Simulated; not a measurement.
# HfOs: one atom moved over a plane

The task, for HfOs: map the energy of atom 2 (Os) over a plane.

Computed with an electronic-structure code (DFT PBEsol, scalar-relativistic, plane waves, PAW, unless a step's input says otherwise).

**1. The structure to begin with**

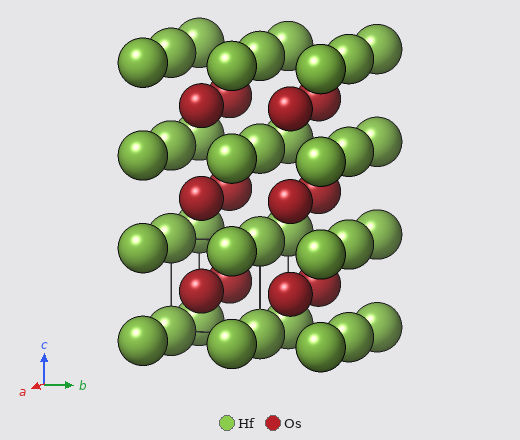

The starting structure, seen slightly off an axis (hafnium green, osmium red). 2×2×3 cells are drawn. Atoms on the faces are drawn again on the opposite ones.

Coordinates:

```xyz
2
Lattice="3.2390 0.0000 0.0000 0.0000 3.2390 0.0000 0.0000 0.0000 3.2390" Properties=species:S:1:pos:R:3 pbc="T T T"
Hf    0.0000    0.0000    0.0000
Os    1.6195    1.6195    1.6195
```

The cell is taken as given, not relaxed at this level.

**2. The reference cell**

The reference gives a free energy of -26850.3780 eV, pressure -3.22 GPa, largest force 0.000 eV/Å and gap on the mesh none (metal). It was computed beforehand with the settings of the runs below.

**3. The scan: one atom moved over a plane**

Atom 2 (Os) is moved by p along (0.707, 0.707, 0.000) and q along (0.000, 0.000, 1.000) (Å), all else fixed; its images in the other cells move with it. Points alike by symmetry are run once.

**4. Point p = -0.450, q = -0.450**

Contents of input.yaml:

```yaml
crystal:
  lattice:
    - [3.239, 0.0, 0.0]
    - [0.0, 3.239, 0.0]
    - [0.0, 0.0, 3.239]
  atoms:
    - { symbol: Hf, position: [0.0, 0.0, 0.0] }
    - { symbol: Os, position: [0.401760404, 0.401760404, 0.3610682309] }
basis:
  ecutwfc: 420
kpoints:
  mp_grid: { grid: [14, 14, 14] }
hamiltonian:
  xc: pbesol
scf:
  occupations: { method: gaussian, width: 0.15 }
output:
  forces: true
  stress: true
  eigenvalues: true
  write_density: true
  write_potential: true
  elf: true
  volumetric_format: npy
```

The run is started by

```
$ dft run input.yaml --threads 1 --pin off --max-ram 2560MiB --backend cpu --events-out ev --progress --plain --runs-dir out
```

The log of the run (excerpt; [...] marks lines left out):

```text
Warning: RAYON_NUM_THREADS=1 ignored (pool sized by the plan → 1); use --threads N
[...]
Pseudopotentials: kind: paw
Pseudopotential: Hf, paw, valence charge 26, recommended cutoff 420 eV (normal), Hf.paw
Pseudopotential: Os, paw, valence charge 16, recommended cutoff 420 eV (normal), Os.paw
Functional definition: PBEsol
[...]
Crystal: 2 atoms, lattice volume = 33.981 Å³
Basis set: ecut = 420 eV, 691 PW (Γ), exchange–correlation on 48×48×48 points (8 copies of the dense FFT grid, shifted against one another)
Bands: 26, of which v1, the nominal top of the filled ones, is band 21 counted from 1 (20 counted from 0)
Symmetry: 2 space group operations
Space group: Cm (ITA 8), of the structure as read, at distance tolerance 3.2e-5 Å
k-points: 744 of 2744 (time reversal used)
[...]
SCF iter   1: F=—  HF=-26848.162602 eV  |F-HF|=—  |Δ(HF+E_count)|=         —  Δρ=1.01e-2  dr2=4.88e-2  ethr=1.77e-3  ⟨swp⟩=4.8  Hψ=70748  notcnv=0
[...]
SCF iter   7: F=-26848.154682 eV  HF=-26848.154682 eV  |F-HF|=4.89e-8  |Δ(HF+E_count)|=   6.54e-8  Δρ=9.92e-6  dr2=3.57e-8  ethr=2.38e-10  ⟨swp⟩=11.3  Hψ=158845  notcnv=0
[...]
SCF converged after 7 iterations
Free energy (F): -26848.154682 eV
[...]
E sigma→0 (E₀):  -26848.151430 eV
Entropy (-TS):   -0.006504 eV (-3.252 meV/atom)
Fermi energy:    23.511562 eV
[...]
--- Forces (eV/Å), atoms counted from 1 ---
  atom   1  Hf    -5.24441220    -5.24441220    -5.94756912
  atom   2  Os     5.24444775     5.24444775     5.94743184
[...]
--- Stress (GPa, compression-positive) ---
       35.068333      19.082318      20.792756
       19.082318      35.068333      20.792756
       20.792756      20.792756      24.769343
  P = ⅓ Tr σ = 31.6353 GPa (316.353 kbar)
--- Band table (eV; the first three rows and the last of 744) ---
  k-point 0: bands = ["-62.2603", "-37.9279", "-21.9941", "-21.6987", "-21.6749", "-6.6518", "-6.5547", "-6.5429", "12.1554", "12.1578", "12.1699", "12.2129", "12.2168", "12.2212", "12.2360", "14.7845", "17.9641", "18.4479", "21.1060", "22.2183", "22.2796", "24.6349", "25.6021", [...]
[...]
```

It took 70 s on 1 thread of Arm Neoverse V2, shared host; peak memory 0.82 GiB.

The maps below are laid out on this run's own conventional cell (a, b, c = 4.581, 4.581, 3.239 Å).

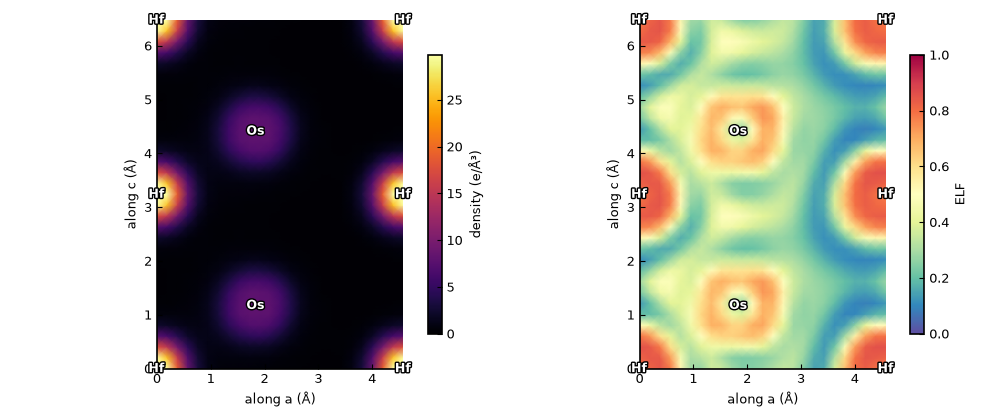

Density (left) and ELF (right) in a lattice plane of the grid's cell (edges 4.58 and 3.24 Å, at 0.000 of the third edge), which holds Hf and Os. Only atoms in the plane are labelled; the density scale stops at 29.81 e/Å³. Both are smooth fields of the valence electrons: close to the nuclei they are not physical.

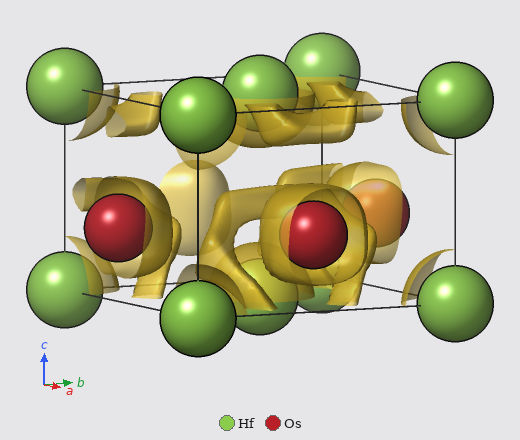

Surface of ELF = 0.43, drawn in one cell.

Outside the cores ELF peaks at 0.51 on the Os–Os line, 1.6 Å from Os; 0.49 beside Os, off the lines to its neighbours, 1.3 Å from Os.

**5. At p = -0.450, q = 0.000**

Contents of input.yaml:

```yaml
crystal:
  lattice:
    - [3.239, 0.0, 0.0]
    - [0.0, 3.239, 0.0]
    - [0.0, 0.0, 3.239]
  atoms:
    - { symbol: Hf, position: [0.0, 0.0, 0.0] }
    - { symbol: Os, position: [0.401760404, 0.401760404, 0.5] }
basis:
  ecutwfc: 420
kpoints:
  mp_grid: { grid: [14, 14, 14] }
hamiltonian:
  xc: pbesol
scf:
  occupations: { method: gaussian, width: 0.15 }
output:
  forces: true
  stress: true
  eigenvalues: true
```

The run is started by

```
$ dft run input.yaml --threads 1 --pin off --max-ram 2560MiB --backend cpu --events-out ev --progress --plain --runs-dir out
```

The log of the run (excerpt; [...] marks lines left out):

```text
[...]
SCF converged after 7 iterations
Free energy (F): -26849.496699 eV
[...]
E sigma→0 (E₀):  -26849.494840 eV
Entropy (-TS):   -0.003718 eV (-1.859 meV/atom)
Fermi energy:    23.743470 eV
[...]
--- Forces (eV/Å), atoms counted from 1 ---
  atom   1  Hf    -3.15146770    -3.15146770     0.00000000
  atom   2  Os     3.15143629     3.15143629     0.00000000
[...]
--- Stress (GPa, compression-positive) ---
       10.214393      10.200495       0.000000
       10.200495      10.214393       0.000000
        0.000000       0.000000      17.811072
  P = ⅓ Tr σ = 12.7466 GPa (127.466 kbar)
--- Band table (eV; the first three rows and the last of 456) ---
  k-point 0: bands = ["-62.2919", "-37.9971", "-21.7768", "-21.7704", "-21.6862", "-6.6411", "-6.6096", "-6.5911", "12.0747", "12.0853", "12.0879", "12.1001", "12.1013", "12.1039", "12.1164", "14.6970", "18.0269", "18.5231", "21.4535", "22.3209", "22.3361", "24.7369", "26.1194", [...]
[...]
```

Run time: 27 s. Hardware: 1 thread of Arm Neoverse V2, shared host; peak memory 0.63 GiB.

**6. Point p = 0.000, q = -0.450**

input.yaml: that of step 5 with these lines changed.

```diff
@@ -7,3 +7,3 @@
     - { symbol: Hf, position: [0.0, 0.0, 0.0] }
-    - { symbol: Os, position: [0.401760404, 0.401760404, 0.5] }
+    - { symbol: Os, position: [0.5, 0.5, 0.3610682309] }
 basis:
```

The run is started by

```
$ dft run input.yaml --threads 1 --pin off --max-ram 2560MiB --backend cpu --events-out ev --progress --plain --runs-dir out
```

The log of the run (excerpt; [...] marks lines left out):

```text
Warning: RAYON_NUM_THREADS=1 ignored (pool sized by the plan → 1); use --threads N
[...]
[... 4 set-up lines as earlier in the session ...]
[...]
Crystal: 2 atoms, lattice volume = 33.981 Å³
Basis set: ecut = 420 eV, 691 PW (Γ), exchange–correlation on 48×48×48 points (8 copies of the dense FFT grid, shifted against one another)
Bands: 26, of which v1, the nominal top of the filled ones, is band 21 counted from 1 (20 counted from 0)
Symmetry: 8 space group operations
Space group: P4mm (ITA 99), of the structure as read, at distance tolerance 3.2e-5 Å
k-points: 288 of 2744 (time reversal used)
[...]
SCF iter   1: F=—  HF=-26849.595466 eV  |F-HF|=—  |Δ(HF+E_count)|=         —  Δρ=7.68e-3  dr2=2.99e-2  ethr=1.77e-3  ⟨swp⟩=4.6  Hψ=26952  notcnv=0
[...]
SCF iter   7: F=-26849.590800 eV  HF=-26849.590800 eV  |F-HF|=4.24e-8  |Δ(HF+E_count)|=   1.85e-7  Δρ=8.30e-6  dr2=3.46e-8  ethr=2.38e-10  ⟨swp⟩=4.7  Hψ=35643  notcnv=0
[...]
SCF converged after 7 iterations
Free energy (F): -26849.590800 eV
[...]
E sigma→0 (E₀):  -26849.588797 eV
Entropy (-TS):   -0.004007 eV (-2.003 meV/atom)
Fermi energy:    23.676686 eV
[...]
--- Forces (eV/Å), atoms counted from 1 ---
  atom   1  Hf     0.00000000     0.00000000    -3.51310966
  atom   2  Os    -0.00000000     0.00000000     3.51303070
[...]
--- Stress (GPa, compression-positive) ---
       14.729250       0.000000       0.000000
        0.000000      14.729250       0.000000
        0.000000       0.000000       2.898783
  P = ⅓ Tr σ = 10.7858 GPa (107.858 kbar)
--- Band table (eV; the first three rows and the last of 288) ---
  k-point 0: bands = ["-62.2919", "-38.0295", "-21.7627", "-21.7627", "-21.6911", "-6.6895", "-6.6142", "-6.6142", "12.0451", "12.0451", "12.0453", "12.0491", "12.0644", "12.0810", "12.0810", "14.6902", "17.8063", "18.7968", "21.3098", "22.4465", "22.4465", "24.2585", "26.7887", [...]
[...]
```

Wall time 20 s (1 thread of Arm Neoverse V2, shared host); peak memory 0.51 GiB.

**7. At p = -0.450, q = -0.225**

input.yaml: that of step 6 with these lines changed.

```diff
@@ -7,3 +7,3 @@
     - { symbol: Hf, position: [0.0, 0.0, 0.0] }
-    - { symbol: Os, position: [0.5, 0.5, 0.3610682309] }
+    - { symbol: Os, position: [0.401760404, 0.401760404, 0.4305341155] }
 basis:
```

The run is started by

```
$ dft run input.yaml --threads 1 --pin off --max-ram 2560MiB --backend cpu --events-out ev --progress --plain --runs-dir out
```

The log of the run (excerpt; [...] marks lines left out):

```text
Warning: RAYON_NUM_THREADS=1 ignored (pool sized by the plan → 1); use --threads N
[...]
[... 4 set-up lines as earlier in the session ...]
[...]
Crystal: 2 atoms, lattice volume = 33.981 Å³
Basis set: ecut = 420 eV, 691 PW (Γ), exchange–correlation on 48×48×48 points (8 copies of the dense FFT grid, shifted against one another)
Bands: 26, of which v1, the nominal top of the filled ones, is band 21 counted from 1 (20 counted from 0)
[... 2 set-up lines as earlier in the session ...]
k-points: 744 of 2744 (time reversal used)
[...]
SCF iter   1: F=—  HF=-26849.171144 eV  |F-HF|=—  |Δ(HF+E_count)|=         —  Δρ=8.59e-3  dr2=4.04e-2  ethr=1.77e-3  ⟨swp⟩=4.7  Hψ=69845  notcnv=0
[...]
SCF iter   7: F=-26849.165542 eV  HF=-26849.165542 eV  |F-HF|=1.03e-8  |Δ(HF+E_count)|=   7.88e-8  Δρ=7.49e-6  dr2=1.88e-8  ethr=2.38e-10  ⟨swp⟩=6.5  Hψ=86050  notcnv=0
[...]
SCF converged after 7 iterations
Free energy (F): -26849.165542 eV
[...]
E sigma→0 (E₀):  -26849.163190 eV
Entropy (-TS):   -0.004705 eV (-2.352 meV/atom)
Fermi energy:    23.727929 eV
[...]
--- Forces (eV/Å), atoms counted from 1 ---
  atom   1  Hf    -3.70219736    -3.70219736    -2.98057667
  atom   2  Os     3.70213423     3.70213423     2.98059135
[...]
--- Stress (GPa, compression-positive) ---
       16.261238      12.791333      10.850870
       12.791333      16.261238      10.850870
       10.850869      10.850869      20.939383
  P = ⅓ Tr σ = 17.8206 GPa (178.206 kbar)
--- Band table (eV; the first three rows and the last of 744) ---
  k-point 0: bands = ["-62.2869", "-37.9682", "-21.8684", "-21.7131", "-21.6944", "-6.6396", "-6.5809", "-6.5719", "12.1083", "12.1093", "12.1248", "12.1382", "12.1437", "12.1454", "12.1546", "14.7208", "18.1266", "18.3708", "21.3746", "22.2956", "22.2963", "24.9988", "25.6229", [...]
[...]
```

It took 56 s on 1 thread of Arm Neoverse V2, shared host; peak memory 0.84 GiB.

(Part 1 of 2 ends here.)
